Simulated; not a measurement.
System: GdGe, space group Cmcm.

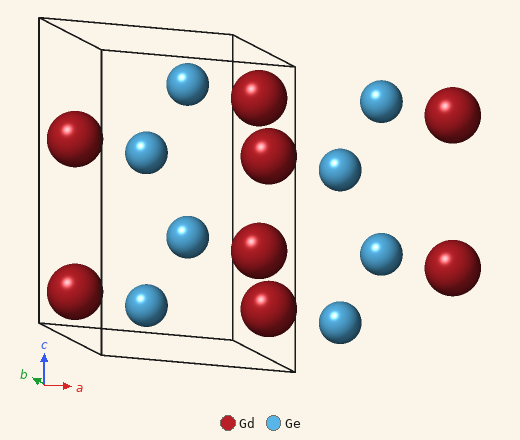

The structure (gadolinium red, germanium blue). 2×1×1 cells are drawn.

Symmetry: Cmcm, No. 63, orthorhombic system. The conventional cell has a = 4.293 Å, b = 10.872 Å, c = 4.002 Å, α = 90.00°, β = 90.00°, γ = 90.00°. Gd has 7 Ge at 3.01 to 3.22 Å nearest. Nearest to Ge lie 2 Ge at 2.66 Å and 7 Gd at 3.01 to 3.22 Å. Farther neighbours are not listed.

```xyz
8
Lattice="2.1467 -5.4359 0.0000 2.1467 5.4359 0.0000 0.0000 0.0000 8.0036" Properties=species:S:1:pos:R:3 pbc="T T T"
Gd    2.1467    3.9043    1.0005
Gd    2.1467    3.9043    5.0023
Gd    2.1467   -3.9043    3.0014
Gd    2.1467   -3.9043    7.0032
Ge    2.1467    0.8746    1.0005
Ge    2.1467    0.8746    5.0023
Ge    2.1467   -0.8746    3.0014
Ge    2.1467   -0.8746    7.0032
```

Level of theory: PBEsol with U = 6 eV on Gd f; plane-wave spin-polarised DFT, collinear, default PAW files, self-consistent single point. Run with cutoff 420 eV, 10×10×5 k-mesh, Fermi-Dirac occupations, smearing width 0.1 eV, search for lower states off, initial order antiferro q=(0,0,1/2) +-+-, supercell matrix ([1, 0, 0], [0, 1, 0], [0, 0, 2]), start orbitals atoms, PAW set soft 2, starting moments 7 -7 7 -7 0 0 0 0 μB. Functional: PBEsol with U = 6 eV on Gd f. The cell is a computed entry of a database, at its computed volume; whether it is the phase that this substance takes at low temperature was not checked, so the results belong to this structure alone. The program's own search for lower states was off in the run that this rests on. The 4f shell is half filled, so it carries no orbital moment to first order.

Q: Predict the site moment.

By Hund's rule a half-filled 4f shell holds seven parallel spins, so Gd carries about 7 μB. Opposed moments of equal size cancel, so the cell has no net moment. Symmetry leaves 2 kinds of site among the 8 atoms, and equivalent atoms carry values of equal size. Of the site moment by atom, the largest in size is 7.14 μB, on Gd1.

Site moment by atom:

```tsv
atom	site moment (μB)
Gd1	7.14
Gd2	-7.14
Gd3	7.14
Gd4	-7.14
Ge5	-0.01
Ge6	0.01
Ge7	-0.01
Ge8	0.01
```

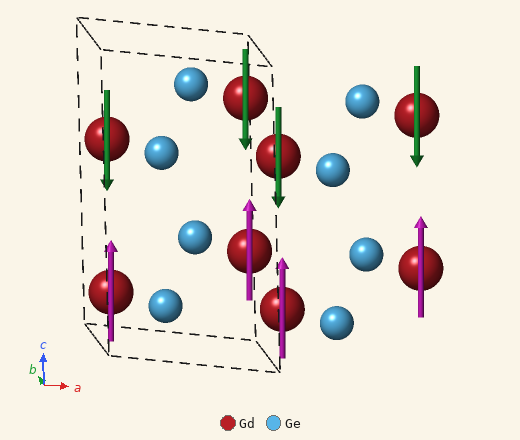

Site moment as arrows, the longest 7.14 μB. Up and down stand for the sign. Arrows give size and sign along the axis of quantisation, drawn up and down the page. The two directions have two colours. 2×1×1 cells are drawn.

Cost of the run (SCF, PBEsol+U, spin-polarised, GdGe, 8 atoms, k-mesh 10×10×5, cutoff 420 eV): 1.9 min of wall time on 4 threads of Intel Xeon Platinum 8259CL at 2.50GHz (Skylake/Cascade Lake), shared host.

[Logs and program files are shortened in this print: banners, set-up blocks, solver, clock and traceback lines can be left out without a mark of their own.]

[Logs are printed without paths, hosts, clocks, repeated set-up lines and the standing remarks that a program may print on its own settings, such as how far it seeks lower states.]

[Hosts, paths, dates, database ids (printed as entryN), source tags and the programs' standing remarks are cut or masked in the printed files.]

[Where a cell is said to come from a database of computed structures, the database is the Materials Project.]
